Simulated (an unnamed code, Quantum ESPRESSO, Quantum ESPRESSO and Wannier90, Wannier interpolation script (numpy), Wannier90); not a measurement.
## Spin Hall response of MgAu

Aim: the intrinsic spin Hall conductivity of MgAu and its change with filling.

Main program and level: Quantum ESPRESSO and Wannier90; PBE, plane waves, spinors with spin–orbit coupling; Wannier interpolation.

The database entry behind the starting cell differs from later determinations by our own check (0.1 to 0.3 % short, probably kX units), so it need not match the best structure at ambient conditions.

### 1. Starting point

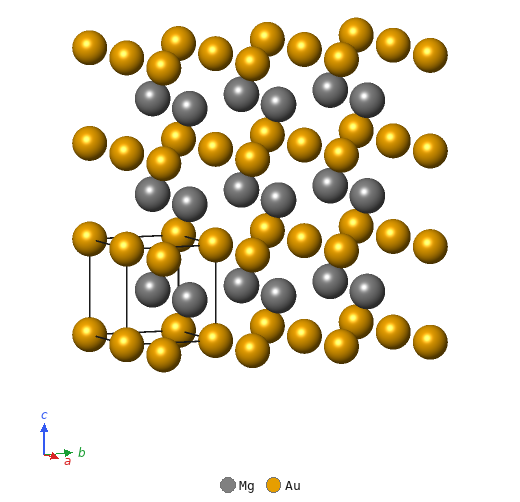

Start, viewed slightly off an axis; magnesium grey, gold orange. 2×3×3 cells are drawn. Some periodic images of atoms are drawn too.

The cell is taken from the Crystallography Open Database. 

### 2. The state with spin–orbit coupling

A spin Hall current needs spin–orbit coupling here, so the states are spinors from the start. The run fixes the density and the energy scale for the windows of the Wannier step.

Contents of scf.in:

```
&control
  calculation = 'scf', prefix = 'w', outdir = './tmp', pseudo_dir = './pseudo'
/
&system
  ibrav = 0, nat = 2, ntyp = 2
  ecutwfc = 71
  occupations = 'smearing', smearing = 'gauss', degauss = 0.009996
  nbnd = 45
  noncolin = .true., lspinorb = .true.
/
&electrons
  conv_thr = 1e-09, mixing_beta = 0.4, mixing_mode = 'plain', electron_maxstep = 100
/
CELL_PARAMETERS angstrom
 3.25900000 0.00000000 0.00000000
 0.00000000 3.25900000 0.00000000
 0.00000000 0.00000000 3.25900000
ATOMIC_SPECIES
 Mg 1.0 Mg.upf
 Au 1.0 Au.upf
ATOMIC_POSITIONS crystal
 Mg 0.50000000 0.50000000 0.50000000
 Au 0.00000000 0.00000000 0.00000000
K_POINTS automatic
 9 9 9 0 0 0
```

Run with:

```sh
$ OMP_NUM_THREADS=1 mpirun -n 2 pw.x -nk 2 -in scf.in > scf.out
```

The log of the run:

```text
[excerpt: banner, timings and solver notes left out]
Program PWSCF v.7.5 starts
     bravais-lattice index     =            0
     lattice parameter (alat)  =       6.1586  a.u.
     unit-cell volume          =     233.5875 (a.u.)^3
     number of atoms/cell      =            2
     number of atomic types    =            2
     number of electrons       =        29.00
     number of Kohn-Sham states=           45
     kinetic-energy cutoff     =      71.0000  Ry
     charge density cutoff     =     284.0000  Ry
     scf convergence threshold =      1.0E-09
     mixing beta               =       0.4000
     number of iterations used =            8  plain     mixing
     Exchange-correlation= PBE
                           (   1   4   3   4   0   0   0)
     Non magnetic calculation with spin-orbit
     celldm(1)=   6.158617  celldm(2)=   0.000000  celldm(3)=   0.000000
     celldm(4)=   0.000000  celldm(5)=   0.000000  celldm(6)=   0.000000
     crystal axes: (cart. coord. in units of alat)
               a(1) = (   1.000000   0.000000   0.000000 )
               a(2) = (   0.000000   1.000000   0.000000 )
               a(3) = (   0.000000   0.000000   1.000000 )
     reciprocal axes: (cart. coord. in units 2 pi/alat)
               b(1) = (  1.000000  0.000000  0.000000 )
               b(2) = (  0.000000  1.000000  0.000000 )
               b(3) = (  0.000000  0.000000  1.000000 )
     PseudoPot. # 1 for Mg read from file:
     ./pseudo/Mg.upf
     Pseudo is Norm-conserving, Zval = 10.0
     Generated using ONCVPSP code by D. R. Hamann
     PseudoPot. # 2 for Au read from file:
     ./pseudo/Au.upf
     Pseudo is Norm-conserving + core correction, Zval = 19.0
     Generated using ONCVPSP code by D. R. Hamann
     atomic species   valence    mass     pseudopotential
     Mg               10.00     1.00000     Mg( 1.00)
     Au               19.00     1.00000     Au( 1.00)
     48 Sym. Ops., with inversion, found
   Cartesian axes
     site n.     atom                  positions (alat units)
         1        Mg     tau(   1) = (   0.5000000   0.5000000   0.5000000  )
         2        Au     tau(   2) = (   0.0000000   0.0000000   0.0000000  )
     number of k points=    35  Gaussian smearing, width (Ry)=  0.0100
                       cart. coord. in units 2pi/alat
        k(    1) = (   0.0000000   0.0000000   0.0000000), wk =   0.0013717
        k(    2) = (   0.0000000   0.0000000   0.1111111), wk =   0.0082305
[... cut ...]
    26.3761  26.3761  32.8653  32.8912  32.8991
          k = 0.3333 0.3333 0.4444 (  2365 PWs)   bands (ev):
   -91.6137 -91.6137 -61.4415 -61.4415 -55.2854 -55.2854 -38.7658 -38.7658
   -38.7600 -38.7600 -28.4056 -28.4056 -28.1188 -28.1188 -28.1167 -28.1167
     8.1202   8.1202   8.2983   8.2983   9.2001   9.2001  10.3389  10.3389
    10.7140  10.7140  12.5046  12.5046  14.9230  14.9230  17.7756  17.7756
    18.7627  18.7627  20.3114  20.3114  20.9176  20.9176  23.1864  23.1864
    24.7101  24.7101  33.7552  33.7552  34.5901
          k = 0.3333 0.4444 0.4444 (  2359 PWs)   bands (ev):
   -91.6136 -91.6136 -61.4413 -61.4413 -55.2860 -55.2860 -38.7679 -38.7679
   -38.7621 -38.7621 -28.4064 -28.4064 -28.1195 -28.1195 -28.1175 -28.1175
     8.0487   8.0487   8.2368   8.2368   9.0887   9.0887  10.5355  10.5355
    11.0911  11.0911  13.5538  13.5538  15.3859  15.3859  16.2871  16.2871
    19.1166  19.1166  19.7285  19.7285  21.3977  21.3977  21.8956  21.8956
    23.0124  23.0124  35.1284  35.1284  35.9768
          k = 0.4444 0.4444 0.4444 (  2347 PWs)   bands (ev):
   -91.6135 -91.6135 -61.4412 -61.4412 -55.2866 -55.2866 -38.7672 -38.7672
   -38.7671 -38.7671 -28.4070 -28.4070 -28.1193 -28.1193 -28.1189 -28.1189
     8.0644   8.0644   8.0870   8.0870   8.9545   8.9545  11.0753  11.0753
    11.1317  11.1317  14.5495  14.5495  16.0190  16.0190  16.8367  16.8367
    18.0734  18.0734  19.2816  19.2816  20.6024  20.6024  20.7473  20.7473
    21.5518  21.5518  37.5433  37.5437  37.5438
     the Fermi energy is    14.4078 ev
!    total energy              =    -414.28006137 Ry
     estimated scf accuracy    <          4.6E-10 Ry
     smearing contrib. (-TS)   =      -0.00033066 Ry
     internal energy E=F+TS    =    -414.27973071 Ry
     The total energy is F=E-TS. E is the sum of the following terms:
     one-electron contribution =    -184.43955691 Ry
     hartree contribution      =      98.63161044 Ry
     xc contribution           =     -66.60622395 Ry
     ewald contribution        =    -261.86556030 Ry
     convergence has been achieved in   9 iterations
     XML data file, charge density, pseudopotentials, collected wavefunctions
     Called by init_run:
     Called by electrons:
     Called by c_bands:
     Called by *egterg:
     Called by h_psi:
                                        0.00s GPU  (     665 calls)
     General routines
     Parallel routines
=------------------------------------------------------------------------------=
   JOB DONE.
=------------------------------------------------------------------------------=
=------------------------------------------------------------------------------=
   JOB DONE.
=------------------------------------------------------------------------------=
```

Elapsed: 48 s, on 2 MPI ranks of Arm Neoverse V2, shared host.

This step gave:

* Fermi energy: 14.41 eV

The run, held to time reversal, converged; its Fermi energy lies at 14.41 eV on this program's zero.

### 3. States along a path

A path that lies mostly off the mesh serves as the test of the interpolation.

Contents of bands.in:

```
&control
  calculation = 'bands', prefix = 'w', outdir = './tmp', pseudo_dir = './pseudo', verbosity = 'low'
/
&system
  ibrav = 0, nat = 2, ntyp = 2
  ecutwfc = 71
  occupations = 'smearing', smearing = 'gauss', degauss = 0.009996
  nbnd = 45
  noncolin = .true., lspinorb = .true.
/
&electrons
  conv_thr = 1e-09, mixing_beta = 0.4, mixing_mode = 'plain', electron_maxstep = 100, diago_full_acc = .true.
/
CELL_PARAMETERS angstrom
 3.25900000 0.00000000 0.00000000
 0.00000000 3.25900000 0.00000000
 0.00000000 0.00000000 3.25900000
ATOMIC_SPECIES
 Mg 1.0 Mg.upf
 Au 1.0 Au.upf
ATOMIC_POSITIONS crystal
 Mg 0.50000000 0.50000000 0.50000000
 Au 0.00000000 0.00000000 0.00000000
K_POINTS crystal_b
6
 0.00000000 0.00000000 0.00000000 10
 0.00000000 0.50000000 0.00000000 10
 0.50000000 0.50000000 0.00000000 10
 0.00000000 0.00000000 0.00000000 10
 0.50000000 0.50000000 0.50000000 10
 0.00000000 0.50000000 0.00000000 10
```

Run with:

```sh
$ OMP_NUM_THREADS=1 mpirun -n 2 pw.x -nk 2 -in bands.in > bands.out
```

The log of the run:

```text
[excerpt: banner, timings and solver notes left out]
[banner, memory and clock lines left out]
     bravais-lattice index     =            0
     lattice parameter (alat)  =       6.1586  a.u.
     unit-cell volume          =     233.5875 (a.u.)^3
     number of atoms/cell      =            2
     number of atomic types    =            2
     number of electrons       =        29.00
     number of Kohn-Sham states=           45
     kinetic-energy cutoff     =      71.0000  Ry
     charge density cutoff     =     284.0000  Ry
     Exchange-correlation= PBE
[...]
k = 0.0000 0.5000 0.0000 (  2360 PWs)   bands (ev):
   -91.6144 -91.6144 -61.4427 -61.4427 -55.2812 -55.2812 -38.7611 -38.7611
   -38.7347 -38.7347 -28.4003 -28.4003 -28.1170 -28.1170 -28.1068 -28.1068
     7.4307   7.4307   8.4282   8.4282   9.2121   9.2121   9.9767   9.9767
    10.0604  10.0604  10.7321  10.7321  11.9962  11.9962  21.9151  21.9151
    22.3273  22.3273  23.3993  23.3993  26.0604  26.0604  26.2648  26.2648
    26.2899  26.2899  26.3277  26.3277  30.2348
     XML data file, pseudopotentials, collected wavefunctions
                                        0.00s GPU  (     915 calls)
                                        0.00s GPU  (     915 calls)
```

It took 45 s on 2 MPI ranks.

### 4. Non-self-consistent run

This interface needs every point of a uniform mesh, without symmetry, and many empty states for the outer window.

Contents of nscf.in:

```
&control
  calculation = 'nscf', prefix = 'w', outdir = './tmp', pseudo_dir = './pseudo', verbosity = 'low'
/
&system
  ibrav = 0, nat = 2, ntyp = 2
  ecutwfc = 71
  occupations = 'smearing', smearing = 'gauss', degauss = 0.009996
  nbnd = 70
  noncolin = .true., lspinorb = .true.
  nosym = .true., noinv = .true.
/
&electrons
  conv_thr = 1e-09, mixing_beta = 0.4, mixing_mode = 'plain', electron_maxstep = 100, diago_full_acc = .true.
/
CELL_PARAMETERS angstrom
 3.25900000 0.00000000 0.00000000
 0.00000000 3.25900000 0.00000000
 0.00000000 0.00000000 3.25900000
ATOMIC_SPECIES
 Mg 1.0 Mg.upf
 Au 1.0 Au.upf
ATOMIC_POSITIONS crystal
 Mg 0.50000000 0.50000000 0.50000000
 Au 0.00000000 0.00000000 0.00000000
K_POINTS crystal
64
 0.0000000000 0.0000000000 0.0000000000 0.01562500
 0.0000000000 0.0000000000 0.2500000000 0.01562500
 0.0000000000 0.0000000000 0.5000000000 0.01562500
 ... (the rest of the uniform mesh)
```

Run with:

```sh
$ OMP_NUM_THREADS=1 mpirun -n 2 pw.x -nk 2 -in nscf.in > nscf.out
```

The log of the run:

```text
[excerpt: banner, timings and solver notes left out]
[banner, memory and clock lines left out]
     bravais-lattice index     =            0
     lattice parameter (alat)  =       6.1586  a.u.
     unit-cell volume          =     233.5875 (a.u.)^3
     number of atoms/cell      =            2
     number of atomic types    =            2
     number of electrons       =        29.00
     number of Kohn-Sham states=           70
     kinetic-energy cutoff     =      71.0000  Ry
     charge density cutoff     =     284.0000  Ry
[...]
17.9326  17.9326  23.8800  23.8800  24.3673  24.3673  24.6612  24.6612
    29.8816  29.8816  29.9746  29.9746  30.4893  30.4893  33.3313  33.3313
    34.3681  34.3681  35.8105  35.8105  35.8885  35.8885  38.5614  38.5614
    39.4288  39.4288  41.4894  41.4894  42.3619  42.3619  44.3131  44.3131
    44.3999  44.3999  47.5126  47.5126  47.9147  47.9147
     the Fermi energy is    14.1613 ev
     (compare with:    14.4078 eV, computed in scf)
     XML data file, pseudopotentials, collected wavefunctions
                                        0.00s GPU  (    1088 calls)
                                        0.00s GPU  (    1088 calls)
```

It took 1.7 min on 2 MPI ranks; 3.4 min of CPU time.

### 5. Overlaps, projections and spin matrices

Overlaps between neighbouring points give spreads and the position operator; the spin matrices serve the spin current.

Contents of pw2wan.in:

```
&inputpp
  outdir = './tmp', prefix = 'w', seedname = 'w'
  write_mmn = .true., write_amn = .true., write_spn = .true., spn_formatted = .true.
/
```

Run with:

```sh
$ OMP_NUM_THREADS=1 mpirun -n 2 pw2wannier90.x -in pw2wan.in > pw2wannier90.out
```

The log of the run:

```text
[excerpt: banner, timings and solver notes left out]
[banner, memory and clock lines left out]
     Reading nscf_save data
     ./tmp/w.save/
     IMPORTANT: XC functional enforced from input :
     Exchange-correlation= PBE
                           (   1   4   3   4   0   0   0)
     Any further DFT definition will be discarded
     Please, verify this is what you really want
     Reading collected, re-writing distributed wavefunctions
      Spin CASE ( non-collinear )
  Wannier mode is: standalone
  -----------------
  *** Reading nnkp
  -----------------
[...]
0.500000    0.500000    0.500000  1  1  1    1.000000
[... cut ...]
  *** Compute  A projections
  Number of local k points =       64
  AMN calculated
  ---------------
  *** Compute  M
  ---------------
  Number of local k points =       64
  MMN calculated
  ------------------
  *** Compute  Spin
  ------------------
  Number of local k points =       64
  SPIN calculated
  *** Orbital terms are not computed
  *** SHC terms are not computed
  ----------------
  *** Write bands
  ----------------
  *** Plot info is not printed
  *** Parity info is not printed
  ------------
  *** Stop pp
  ------------
     Internal routines:
     Internal routines:
```

Wall time 25 s (2 MPI ranks).

### 6. Wannier90

The subspace is chosen for smoothness across the zone with the frozen states kept; with no localisation steps the functions are the projections of the trial orbitals on that subspace.

Contents of w.win:

```
num_wann = 26
num_bands = 54
exclude_bands = 1-16
dis_win_max = 43.99
dis_froz_max = 17.41
dis_num_iter = 40
dis_conv_tol = 1e-7
dis_mix_ratio = 0.8
num_iter = 0
conv_tol = 1e-6
conv_window = 4
num_print_cycles = 50
guiding_centres = true
spinors = true
spn_formatted = true
write_u_matrices = true
begin projections
f=0.500000,0.500000,0.500000:s;p
f=0.000000,0.000000,0.000000:s;p;d
end projections
begin unit_cell_cart
ang
 3.25900000 0.00000000 0.00000000
 0.00000000 3.25900000 0.00000000
 0.00000000 0.00000000 3.25900000
end unit_cell_cart
begin atoms_frac
Mg 0.50000000 0.50000000 0.50000000
Au 0.00000000 0.00000000 0.00000000
end atoms_frac
mp_grid = 4 4 4
begin kpoints
 0.0000000000 0.0000000000 0.0000000000
 0.0000000000 0.0000000000 0.2500000000
 0.0000000000 0.0000000000 0.5000000000
 ... (the rest of the uniform mesh)
end kpoints
```

Run with:

```sh
$ OMP_NUM_THREADS=1 mpirun -n 2 wannier90.x w > wannier90.out
```

The log of the run:

```text
[excerpt: banners, tables of k-points and intermediate centres left out]
                                    SYSTEM
                                    ------
                              Lattice Vectors (Ang)
                    a_1     3.259000   0.000000   0.000000
                    a_2     0.000000   3.259000   0.000000
                    a_3     0.000000   0.000000   3.259000
                   Unit Cell Volume:      34.61410  (Ang^3)
                        Reciprocal-Space Vectors (Ang^-1)
                    b_1     1.927949   0.000000   0.000000
                    b_2     0.000000   1.927949   0.000000
                    b_3     0.000000   0.000000   1.927949
 *----------------------------------------------------------------------------*
 |   Site       Fractional Coordinate          Cartesian Coordinate (Ang)     |
 +----------------------------------------------------------------------------+
 | mg   1   0.50000   0.50000   0.50000   |    1.62950   1.62950   1.62950    |
 | au   1   0.00000   0.00000   0.00000   |    0.00000   0.00000   0.00000    |
 *----------------------------------------------------------------------------*
                                ------------
                                K-POINT GRID
[... cut ...]
  WF centre and spread    8  (  1.629500,  1.629500,  1.629500 )     2.00122220
  WF centre and spread    9  (  0.000000, -0.000000,  0.000000 )     1.95504206
  WF centre and spread   10  ( -0.000000,  0.000000,  0.000000 )     1.95504206
  WF centre and spread   11  (  0.000000, -0.000000, -0.000000 )     2.16951850
  WF centre and spread   12  (  0.000000,  0.000000, -0.000000 )     2.16951850
  WF centre and spread   13  ( -0.000000,  0.000000, -0.000000 )     2.16952991
  WF centre and spread   14  ( -0.000000,  0.000000, -0.000000 )     2.16952991
  WF centre and spread   15  ( -0.000000,  0.000000, -0.000000 )     2.16952991
  WF centre and spread   16  (  0.000000, -0.000000,  0.000000 )     2.16952991
  WF centre and spread   17  (  0.000000, -0.000000,  0.000000 )     0.81191352
  WF centre and spread   18  (  0.000000, -0.000000, -0.000000 )     0.81191352
  WF centre and spread   19  ( -0.000000, -0.000000, -0.000000 )     0.80549041
  WF centre and spread   20  (  0.000000,  0.000000,  0.000000 )     0.80549041
  WF centre and spread   21  ( -0.000000, -0.000000, -0.000000 )     0.80549041
  WF centre and spread   22  (  0.000000,  0.000000, -0.000000 )     0.80549041
  WF centre and spread   23  (  0.000000, -0.000000,  0.000000 )     0.81191356
  WF centre and spread   24  (  0.000000,  0.000000,  0.000000 )     0.81191356
  WF centre and spread   25  ( -0.000000, -0.000000, -0.000000 )     0.80549080
  WF centre and spread   26  (  0.000000, -0.000000,  0.000000 )     0.80549080
  Sum of centres and spreads ( 13.036000, 13.036000, 13.036000 )    40.83538741
         Spreads (Ang^2)       Omega I      =    24.370479851
        ================       Omega D      =     0.001022438
                               Omega OD     =    16.463885120
    Final Spread (Ang^2)       Omega Total  =    40.835387408
 Writing checkpoint file w.chk... done
 *---------------------------------------------------------------------------*
 |                               PLOTTING                                    |
 *---------------------------------------------------------------------------*
 *===========================================================================*
 *===========================================================================*
 All done: wannier90 exiting
```

Wannier90's subspace iteration was stopped at its cap, which is common practice; the check of the interpolation is the first test of the model.

This step gave:

| Quantity | Value |
| --- | --- |
| gauge-invariant spread | 24.37 Å² |
| diagonal spread | 0.001022 Å² |
| off-diagonal spread | 16.46 Å² |
| total spread | 40.84 Å² |

[end of part 1 of 2]

[Logs and program files are shortened in this print: banners, set-up blocks, solver, clock and traceback lines can be left out without a mark of their own.]

[Logs are printed without paths, hosts, clocks, repeated set-up lines and the standing remarks that a program may print on its own settings, such as how far it seeks lower states.]

[Hosts, paths, dates, database ids (printed as entryN), source tags and the programs' standing remarks are cut or masked in the printed files.]

[Where a cell is said to come from a database of computed structures, the database is the Materials Project.]

[Lattice constants of own cells that a recipe calls measured were typed without a cited source.]
